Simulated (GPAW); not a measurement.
# Light absorbed by a sheet of GaS

A sheet of GaS, a = 3.664 Å in the plane. Its cell was built from a single layer of GaSe, with all Se replaced by S. The run used revPBE in GPAW, in the random-phase approximation with local fields, on a mesh of 24 × 24 × 1 k-points, with Lorentzian lines of 0.30 eV full width, widened afterwards by a Gaussian of 0.25 eV to dampen the ripples of the k-mesh. The curve is for a free sheet in a vacuum, with light falling on it at a right angle.

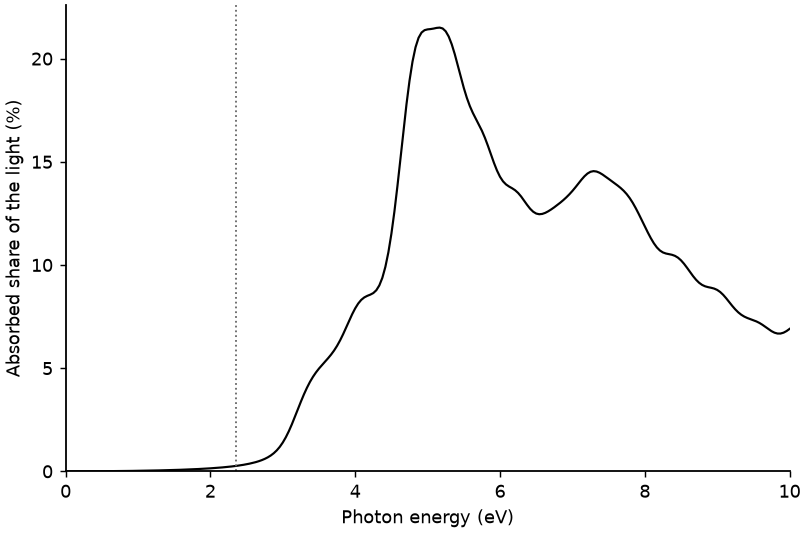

The dotted line marks the smallest vertical gap on the mesh, 2.36 eV. In the range drawn absorption is strongest at 5.2 eV, where the sheet takes up 21.5 % of the light. At 3 eV it absorbs 1.4 %.

Weak waves in the curves can still stem from the k-mesh. The attraction between electron and hole, which binds excitons especially strongly in sheets, is left out. revPBE as a rule gives too small a gap, which the missing attraction, strong in sheets, offsets in part.

Values given without a source come from calculations.

Measured cost of this study's runs, whether or not they are used above (GPAW, revPBE, GaS, 4 atoms, cutoff 500 eV), all on 1 thread of Arm Neoverse V2, shared host:

| run | k-mesh | local-field cutoff | wall time |
| --- | --- | --- | --- |
| SCF | 7×7×1 | – | 10 s |
| states at fixed density | 24×24×1 | – | 5.9 min |
| dielectric function | 24×24×1 | 50 eV | 38 s |

Each time is that of one step. Some steps read the files of earlier runs, which need not all be listed here.
